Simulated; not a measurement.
# MgB2 (P6/mmm): Migdal–Eliashberg transition temperature

What Tc do the phonons of MgB2 (P6/mmm) give, and how does it depend on μ*? The cell shown first is a relaxed one, from steps not shown here.

Program: an electronic-structure code. Level of theory: DFT PBE, scalar-relativistic, plane waves, PAW; PAW set soft_1. Results are calculated unless marked as measured.

**Measured values to reproduce.**

For MgB2 (11B crystal grown in Mg flux, 10-90% width 1.8 K), “Electronic structure of single-crystalline MgxAl1-xB2 probed by x-ray diffraction multipole refinements and polarization-dependent x-ray absorption spectroscopy” (2012, arxiv:1208.1684) gives, by resistive transition: superconducting transition temperature (superconducting transition) 38.8 K.

Most raw output is cut from this account.

### Step 1. The cell after earlier relaxation steps

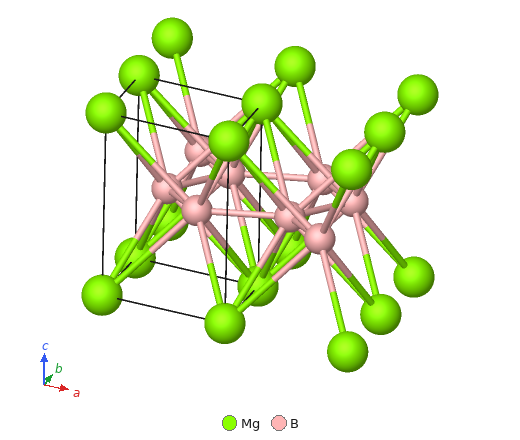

The cell as given, slightly off an axis (magnesium green, boron pink). 2×2×1 cells are drawn. Some periodic images of atoms are drawn too.

### Step 2. Resistivity: q 3×3×3, k 12×12×9, scattering 18×18×12

The run that gives the couplings also evaluates McMillan's and Allen and Dynes's formulas and, where asked, the Eliashberg equations, over a range of μ*.

input.yaml

```yaml
crystal:
  lattice:
    - [3.07814045, 0.0, 0.0]
    - [-1.539070225, 2.6657478261, 0.0]
    - [0.0, 0.0, 3.5147603747]
  atoms:
    - { symbol: Mg, position: [0.0, 0.0, 0.0] }
    - { symbol: B, position: [0.3333333333, 0.6666666667, 0.5] }
    - { symbol: B, position: [0.6666666667, 0.3333333333, 0.5] }
kpoints:
  mp_grid: { grid: [12, 12, 9] }
hamiltonian:
  xc: pbe
  pseudopotentials: { kind: paw, paw: { folder: soft_1 } }
scf:
  occupations: { method: methfessel_paxton, width: 0.2 }
output:
  eigenvalues: true
phonons:
  method: dfpt
  qmesh: [3, 3, 3]
  temperatures: { t_max: 1000, t_step: 50 }
  qpath:
    path:
      - [[0.0, 0.0, 0.0], [0.5, 0.0, 0.0], [0.33333333, 0.33333333, 0.0], [0.0, 0.0, 0.0], [0.0, 0.0, 0.5], [0.5, 0.0, 0.5], [0.33333333, 0.33333333, 0.5], [0.0, 0.0, 0.5]]
      - [[0.5, 0.0, 0.5], [0.5, 0.0, 0.0]]
    npoints: 6
  electrical_resistivity:
    mesh: [18, 18, 12]
    temperatures: [20.0, 50.0, 80.0, 100.0, 150.0, 200.0, 273.0, 300.0, 400.0, 500.0, 600.0, 800.0]
  superconductivity: { mesh: [18, 18, 12] }
```

Launch:

```sh
$ dft run input.yaml --threads 16 --pin off --max-ram 92160MiB --backend cuda --events-out ev --progress --plain --runs-dir out --max-vram 78GiB
```

Wall time 30 s (1 × NVIDIA GB200 with 16 threads of Arm Neoverse V2, shared host); peak memory 3.2 GiB.

This step gave:

```yaml
volume_per_atom: 9.614 Å³/atom
metallic_on_mesh: yes
gap_on_the_k_mesh: 0 eV
zero_point_energy: 0.2665 eV/cell
share_of_imaginary_modes_in_the_plain_interpolation_between_solved_wavevectors: 0
highest_frequency_solved_or_plainly_interpolated: 814.2 cm⁻¹
debye_temperature_second_moment: 958 K
resistivity_at_300_k: 6.323 μΩ cm, mean of the axes
coupling_constant_lambda: 0.6508
density_of_states_at_the_fermi_level: 0.35 states/eV a spin and cell
log_mean_phonon_energy_omega_log: 59.67 meV
transport_coupling_constant_lambda_tr: 0.5791, 0.5791, 0.4153 (xx, yy, zz)
drude_plasma_energy: 7.17, 7.17, 6.863 eV (xx, yy, zz)
resistivity_times_mean_free_path: 8.491, 8.491, 10.7 × 10⁻¹⁶ Ω m² (xx, yy, zz)
second_moment_phonon_energy_omega: 65.04 meV
```

Transition temperatures:

```
  μ*  McMillan Tc (K)  Allen–Dynes Tc (K)  isotropic Fermi-surface Tc (K)  isotropic full bandwidth Tc (K)  anisotropic Fermi-surface Tc (K)  anisotropic full bandwidth Tc (K)  anisotropic narrow window Tc (K)
0.08             23.8                24.6                            23.6                             23.6                              43.6                               43.6                              43.6
 0.1               20                20.6                            19.3                             19.3                              40.1                               40.1                              40.1
0.12             16.4                16.9                            15.5                             15.5                              36.9                               36.9                              36.9
0.13             14.8                15.2                            13.8                             13.7                              35.5                               35.5                              35.5
0.14             13.2                13.5                            12.1                             12.1                                34                                 34                                34
0.16             10.3                10.5                             9.2                             9.19                              31.4                               31.4                              31.5
 0.2             5.58                5.69                            4.75                             4.74                                27                                 27                                27
```

### Step 3. Electron–phonon run: q 6×6×4, k 12×12×12, scattering 24×24×16

The next rung changes the q mesh, which sets the reach of the force constants and couplings; the k mesh of the density and its response; the scattering mesh, which samples the Fermi surface.

Changes to input.yaml since step 2:

```diff
@@ -10,3 +10,3 @@
 kpoints:
-  mp_grid: { grid: [12, 12, 9] }
+  mp_grid: { grid: [12, 12, 12] }
 hamiltonian:
@@ -20,3 +20,3 @@
   method: dfpt
-  qmesh: [3, 3, 3]
+  qmesh: [6, 6, 4]
   temperatures: { t_max: 1000, t_step: 50 }
@@ -28,4 +28,4 @@
   electrical_resistivity:
-    mesh: [18, 18, 12]
+    mesh: [24, 24, 16]
     temperatures: [20.0, 50.0, 80.0, 100.0, 150.0, 200.0, 273.0, 300.0, 400.0, 500.0, 600.0, 800.0]
-  superconductivity: { mesh: [18, 18, 12] }
+  superconductivity: { mesh: [24, 24, 16] }
```

Wall time 2 min (1 × NVIDIA GB200 with 16 threads); peak memory 7 GiB; 12 min of CPU time.

Numbers from this step:

- zero point energy: 0.2645 eV/cell
- highest frequency, solved or plainly interpolated: 837.7 cm⁻¹
- Debye temperature (second moment): 949 K
- resistivity at 300 K: 6.308 μΩ cm, mean of the axes
- coupling constant λ: 0.6233
- density of states at the Fermi level: 0.3502 states/eV a spin and cell
- log mean phonon energy ħω_log: 60.28 meV
- transport coupling constant λ_tr: 0.5641, 0.5641, 0.4121 (xx, yy, zz)
- Drude plasma energy: 7.158, 7.158, 6.791 eV (xx, yy, zz)
- resistivity times mean free path: 8.52, 8.52, 10.61 × 10⁻¹⁶ Ω m² (xx, yy, zz)
- second-moment phonon energy ħω₂: 65.45 meV

Transition temperatures:

```
  μ*  McMillan Tc (K)  Allen–Dynes Tc (K)  isotropic Fermi-surface Tc (K)  isotropic full bandwidth Tc (K)  anisotropic Fermi-surface Tc (K)  anisotropic full bandwidth Tc (K)  anisotropic narrow window Tc (K)
0.08             21.6                22.3                            21.4                             21.3                              39.3                               39.6                              39.6
 0.1             17.9                18.4                            17.3                             17.2                              35.9                               36.1                              36.1
0.12             14.5                14.9                            13.6                             13.6                              32.7                                 33                              32.9
0.13             12.9                13.2                              12                             11.9                              31.3                               31.5                              31.5
0.14             11.4                11.7                            10.4                             10.4                              29.9                               30.1                              30.1
0.16              8.7                 8.9                            7.75                             7.74                              27.4                               27.6                              27.5
 0.2             4.43                4.52                            3.76                             3.75                              23.1                               23.3                              23.3
```

### Step 4. Coupling and resistivity: q 6×6×4, k 18×18×16, scattering 30×30×20

The next rung changes the k mesh of the density and its response; the scattering mesh, which samples the Fermi surface.

Changes to input.yaml since step 3:

```diff
@@ -10,3 +10,3 @@
 kpoints:
-  mp_grid: { grid: [12, 12, 12] }
+  mp_grid: { grid: [18, 18, 16] }
 hamiltonian:
@@ -28,4 +28,4 @@
   electrical_resistivity:
-    mesh: [24, 24, 16]
+    mesh: [30, 30, 20]
     temperatures: [20.0, 50.0, 80.0, 100.0, 150.0, 200.0, 273.0, 300.0, 400.0, 500.0, 600.0, 800.0]
-  superconductivity: { mesh: [24, 24, 16] }
+  superconductivity: { mesh: [30, 30, 20] }
```

The job ended after 2.9 min (1 × NVIDIA GB200 with 16 threads; peak memory 7 GiB; 21 min of CPU time).

Numbers from this step:

| Property | Result |
| --- | --- |
| zero point energy | 0.2641 eV/cell |
| highest frequency, solved or plainly interpolated | 839.9 cm⁻¹ |
| Debye temperature (second moment) | 948 K |
| resistivity at 300 K | 6.34 μΩ cm, mean of the axes |
| coupling constant λ | 0.6356 |
| density of states at the Fermi level | 0.3516 states/eV a spin and cell |
| transport coupling constant λ_tr | 0.5742, 0.5742, 0.4126 (xx, yy, zz) |
| Drude plasma energy | 7.15, 7.15, 6.781 eV (xx, yy, zz) |
| resistivity times mean free path | 8.504, 8.504, 10.65 × 10⁻¹⁶ Ω m² (xx, yy, zz) |
| second-moment phonon energy ħω₂ | 65.34 meV |

Transition temperatures:

```
  μ*  McMillan Tc (K)  Allen–Dynes Tc (K)  isotropic Fermi-surface Tc (K)  isotropic full bandwidth Tc (K)  anisotropic Fermi-surface Tc (K)  anisotropic full bandwidth Tc (K)  anisotropic narrow window Tc (K)
0.08             22.7                23.4                            22.5                             22.4                              41.5                               41.1                              41.1
 0.1             18.9                19.5                            18.3                             18.2                                38                               37.6                              37.6
0.12             15.4                15.8                            14.5                             14.5                              34.8                               34.4                              34.5
0.13             13.8                14.2                            12.8                             12.8                              33.3                                 33                                33
0.14             12.3                12.6                            11.3                             11.2                              31.9                               31.6                              31.6
0.16             9.44                9.66                            8.44                             8.42                              29.3                                 29                                29
 0.2             4.95                5.05                            4.22                              4.2                              24.9                               24.7                              24.7
```

The Eliashberg function α²F has structure finer than the step of the table below, so its rows give means over 5 meV, whole bins alone (the curve runs from 0.397 to 101 meV). Peaks (meV: height): α²F 66.2: 1.43, 90.0: 0.773; α²F tr 66.2: 0.87, 90.0: 1.17.

The Eliashberg function α²F by phonon energy; means over each step:

```
phonon energy (meV)      α²F   α²F tr
                  5   4.7e-4   4.7e-5
                 10  0.00218   6.1e-4
                 15  0.00616  0.00297
                 20   0.0126  0.00918
                 25   0.0201   0.0164
                 30   0.0418   0.0367
                 35   0.0973   0.0926
                 40   0.0798   0.0618
                 45   0.0765   0.0556
                 50    0.200    0.165
                 55    0.258    0.224
                 60    0.196    0.196
                 65    0.970    0.613
                 70    0.869    0.521
                 75    0.313    0.315
                 80    0.209    0.225
                 85    0.161    0.175
                 90    0.404    0.556
                 95   0.0802   0.0893
```

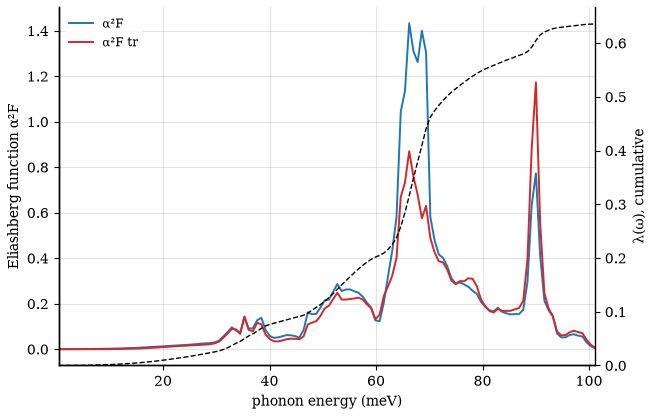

Eliashberg function α²F against phonon energy. The dashed line is the running λ.

The Eliashberg function α²F has structure finer than the step of the table below, so its rows give means over 5 meV, whole bins alone (the curve runs from 0.397 to 101 meV). Peaks (meV: height): α²F 66.2: 1.43, 90.0: 0.773; Mg 32.9: 0.0844, 35.3: 0.124, 38.5: 0.110, 47.2: 0.0329; B 66.2: 1.43, 90.0: 0.767.

The Eliashberg function α²F by phonon energy; means over each step:

```
phonon energy (meV)      α²F       Mg        B
                  5   4.7e-4   2.3e-4   2.0e-4
                 10  0.00218  0.00121   9.4e-4
                 15  0.00616  0.00364  0.00249
                 20   0.0126  0.00818  0.00444
                 25   0.0201   0.0149  0.00532
                 30   0.0418   0.0352  0.00668
                 35   0.0973   0.0819   0.0154
                 40   0.0798   0.0475   0.0323
                 45   0.0765   0.0153   0.0611
                 50    0.200   0.0248    0.175
                 55    0.258   0.0234    0.234
                 60    0.196  0.00659    0.189
                 65    0.970  0.00253    0.967
                 70    0.869  0.00223    0.867
                 75    0.313  0.00131    0.312
                 80    0.209   6.6e-4    0.209
                 85    0.161   6.1e-4    0.161
                 90    0.404  0.00256    0.402
                 95   0.0802   3.8e-4   0.0799
```

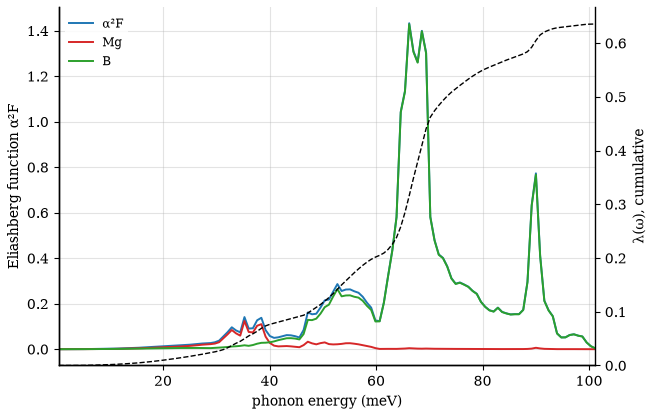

Eliashberg function α²F against phonon energy. The dashed line is the running λ.

Anisotropic full-bandwidth solution, weighted at the Fermi level. Gaps:

```
 mu*  T (K)  mean gap (meV)  5 % (meV)  95 % (meV)  mean Z
 0.1    9.4            3.68       1.27        6.81    1.62
 0.1   18.8            3.38       1.05        6.39    1.62
 0.1   28.2            2.68       0.76        5.15    1.63
 0.1   33.8             1.8      0.489         3.5    1.63
0.13   8.24            2.92      0.675        5.81    1.62
0.13   16.5             2.7      0.539        5.48    1.63
0.13   24.7            2.16      0.384        4.44    1.63
0.13   29.7            1.46      0.244        3.01    1.63
0.16   7.25            2.31      0.232        4.99    1.63
0.16   14.5            2.17      0.166        4.74    1.63
0.16   21.8            1.74      0.107        3.85    1.63
0.16   26.1            1.18     0.0631        2.62    1.63
```

The dTc/da2F by phonon energy:

```
phonon energy (meV)  dTc/da2F (K/meV)
                  5              4.44
                 10              5.16
                 15              4.88
                 20              4.47
                 25              4.08
                 30              3.73
                 35              3.43
                 40              3.16
                 45              2.93
                 50              2.72
                 55              2.54
                 60              2.39
                 65              2.24
                 70              2.11
                 75              2.00
                 80              1.89
                 85              1.79
                 90              1.70
                 95              1.62
                100              1.54
```

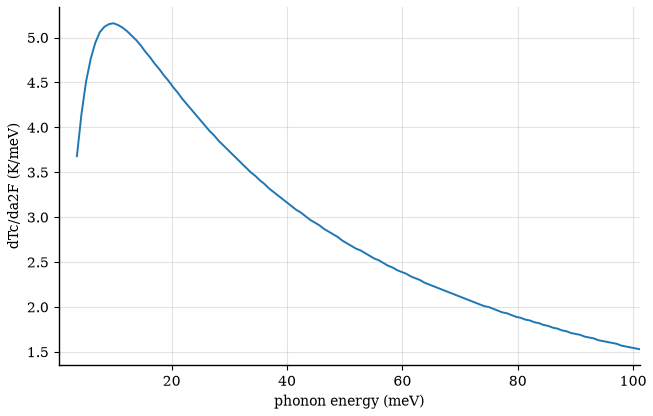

dTc/da2F, plotted against phonon energy.

The share of the Fermi-level states by lambda of a state:

```
lambda of a state  share of the Fermi-level states
            0.338                           0.0121
            0.372                            0.238
            0.407                            0.177
            0.442                            0.147
            0.477                           0.0038
            0.512                                0
            0.547                                0
            0.581                                0
            0.616                                0
            0.651                                0
            0.686                                0
            0.721                                0
            0.756                           2.0e-4
            0.790                           2.0e-4
            0.825                           0.0304
            0.860                            0.015
            0.895                           0.0455
            0.930                            0.113
            0.965                           0.0406
            0.999                           0.0993
            1.030                           0.0452
            1.070                           0.0306
            1.100                           0.0021
            1.140                           2.0e-4
```

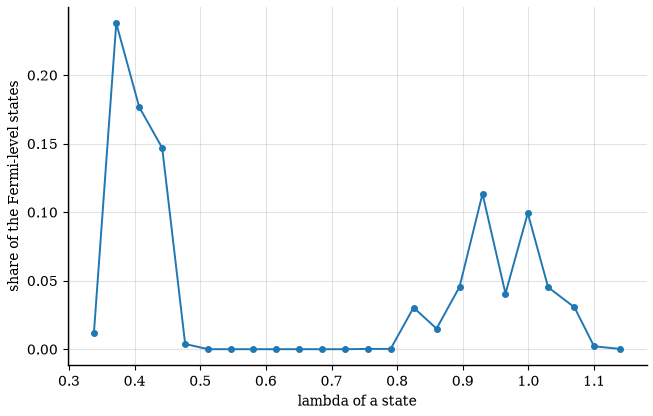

Share of the Fermi-level states, plotted against lambda of a state.

### Step 5. What came out

```
meshes                                 : q 6×6×4, k 18×18×16, scattering 30×30×20
coupling constant λ                    : 0.636
log mean phonon energy ħω_log          : 60.3 meV
Allen–Dynes Tc at μ* = 0.1             : 19.5 K
Allen–Dynes Tc at μ* = 0.13            : 14.2 K
anisotropic Eliashberg Tc at μ* = 0.1  : 37.6 K
anisotropic Eliashberg Tc at μ* = 0.13 : 33 K
```

What this shows: In the last run (PBE, q 6×6×4, k 18×18×16, scattering 30×30×20), with λ = 0.64 and ħω_log = 60.3 meV, Tc at μ* = 0.13 is 14 K by McMillan's formula, 14 K by Allen and Dynes's and 33 K by the anisotropic Eliashberg equations. Raising μ* from 0.10 to 0.16 lowers the Allen–Dynes value from 20 to 9.7 K. The mean gap at a quarter of Tc gives 2Δ/k_B Tc = 2.05, against 3.53 in weak-coupling theory. The gap spreads from 0.68 to 5.8 meV over nine tenths of the Fermi surface. The run's transport test calls it not converged in the mesh; ρ(300 K) moves by 4 % in the component that moves most. λ of these runs moves by 1 to 4 % between their two finest meshes, and Tc by more, so small gaps between the runs or to the measured value rank nothing. Over the runs, λ takes the values 0.651, 0.623 and 0.636, in the order shown. μ* is a typed number, phonons are harmonic, and spin fluctuations are left out; at μ* = 0.13 McMillan's formula turns 1 % in λ into about 3.4 % in Tc.

Calculation against experiment:

| quantity | measured | Allen–Dynes, PBE, q 3×3×3, fine 18×18×12 | Eliashberg, PBE, q 3×3×3, fine 18×18×12 | Allen–Dynes, PBE, q 6×6×4, fine 24×24×16 | Eliashberg, PBE, q 6×6×4, fine 24×24×16 | Allen–Dynes, PBE, q 6×6×4, fine 30×30×20 | Eliashberg, PBE, q 6×6×4, fine 30×30×20 |
| --- | --- | --- | --- | --- | --- | --- | --- |
| superconducting transition temperature (μ* = 0.13) (kelvin) | 38.8 | 15.20 (-60.8 %) | 35.50 (-8.5 %) | 13.20 (-66.0 %) | 31.50 (-18.8 %) | 14.20 (-63.4 %) | 33.00 (-14.9 %) |

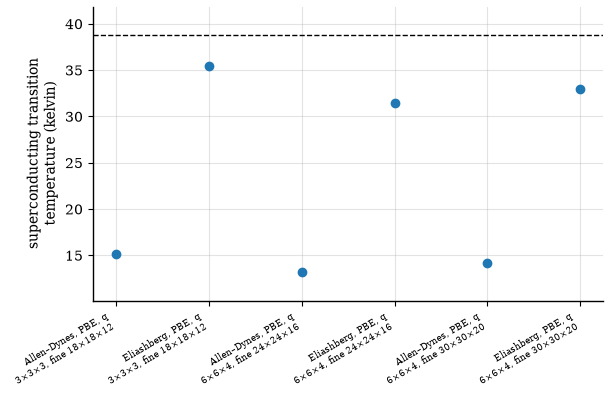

The superconducting transition temperature by level; the dashed line is the measured value.

Measured values from arxiv:1208.1684 (2012).

**Verdict.** For the superconducting transition temperature, of the levels listed nearest comes Eliashberg, PBE, q 3×3×3, fine 18×18×12 (-8.5 %, fair agreement) and farthest Allen–Dynes, PBE, q 6×6×4, fine 24×24×16 (-66.0 %, a clear miss). Limits of convergence are named above.

[Logs are printed without paths, hosts, clocks, repeated set-up lines and the standing remarks that a program may print on its own settings, such as how far it seeks lower states.]

[Hosts, paths, dates, database ids (printed as entryN), source tags and the programs' standing remarks are cut or masked in the printed files.]
